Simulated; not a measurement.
# InAs: vibrational heat capacity

InAs, cubic, space group F4̄3m (No. 216), with a = 6.087 Å. The phonons behind the curve were computed with PBEsol by linear response on a 4 × 4 × 4 mesh of wavevectors (a plane-wave cutoff of 420 eV and 12 × 12 × 12 k-points), at the computed lattice constants.

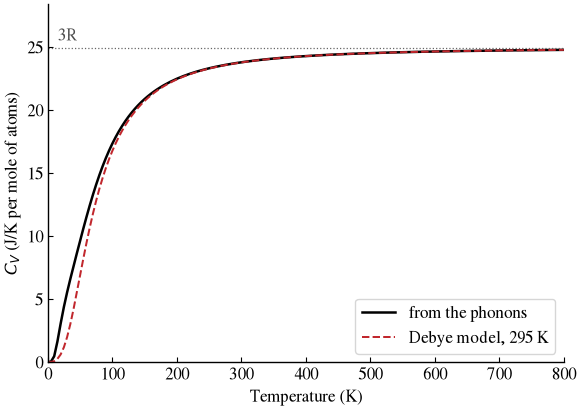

At 300 K the heat capacity is 23.8 J/K per mole of atoms, 95 % of the classical 3R = 24.9. It passes half of the classical value at 65 K. The highest phonon frequency is 222 cm⁻¹, which corresponds to 320 K: far below that temperature the stiffest modes are hardly excited. The dashed line is a Debye model with 295 K, taken from the second moment of the spectrum. It departs most near 35 K, where it is 3.6 J/K lower than the sum over the computed modes. The calculation is harmonic and at constant volume, so a measured heat capacity at constant pressure lies somewhat higher at high temperature.

Cost of the run (DFPT phonons, PBEsol, InAs, 2 atoms, k-mesh 12×12×12, cutoff 420 eV, q-mesh 4×4×4): 6.3 min of wall time on 4 threads of Arm Neoverse V1, shared host.
